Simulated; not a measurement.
# Be2Sn: the cost of one run

Method: DFT PBEsol, scalar-relativistic, plane waves, PAW.

1 further run of the same task is left out (it didn't finish).

### Step 1. The system as given

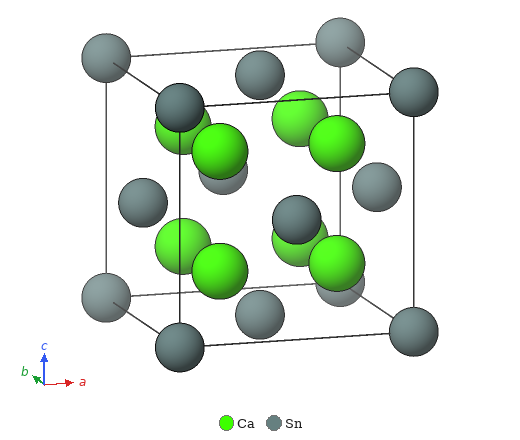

The starting structure, seen slightly off an axis (calcium green, tin teal). Atoms on the faces are drawn again on the opposite ones. The cell drawn here is the conventional one.

Structure file:

```xyz
3
Lattice="0.0000 3.7805 3.7805 3.7805 0.0000 3.7805 3.7805 3.7805 0.0000" Properties=species:S:1:pos:R:3 pbc="T T T"
Ca    5.6708    5.6708    5.6708
Ca    1.8903    1.8903    1.8903
Sn    0.0000    0.0000    0.0000
```

The structure comes from the Materials Project (structure only).

### Step 2. Substitution of an element, cell strained: Ca → Be, first probe

What differs from the listed cell: Be takes all sites of Ca, and lengths are scaled by 0.804 as a first guess of the size; strain xx, yy, zz, yz, xz, xy = +2.8, +2.8, +2.8, +0.0, +0.0, +0.0 %.

Input file input.yaml:

```yaml
crystal:
  lattice:
    - [0.0, 3.1270695657, 3.1270695657]
    - [3.1270695657, 0.0, 3.1270695657]
    - [3.1270695657, 3.1270695657, 0.0]
  atoms:
    - { symbol: Be, position: [0.75, 0.75, 0.75] }
    - { symbol: Be, position: [0.25, 0.25, 0.25] }
    - { symbol: Sn, position: [0.0, 0.0, 0.0] }
basis:
  ecutwfc: 420
kpoints:
  mp_grid: { grid: [6, 6, 6] }
hamiltonian:
  xc: pbesol
scf:
  occupations: { method: gaussian, width: 0.1 }
output:
  forces: true
  stress: true
  eigenvalues: true
```

The run is started by

```bash
$ dft run input.yaml --threads 1 --pin off --max-ram 1331MiB --backend cpu --events-out ev --progress --plain --runs-dir out
```

What time and memory should one allow on 1 thread of an x86-64 CPU, shared host?

About 2.5 s, with a peak of 0.32 GiB.
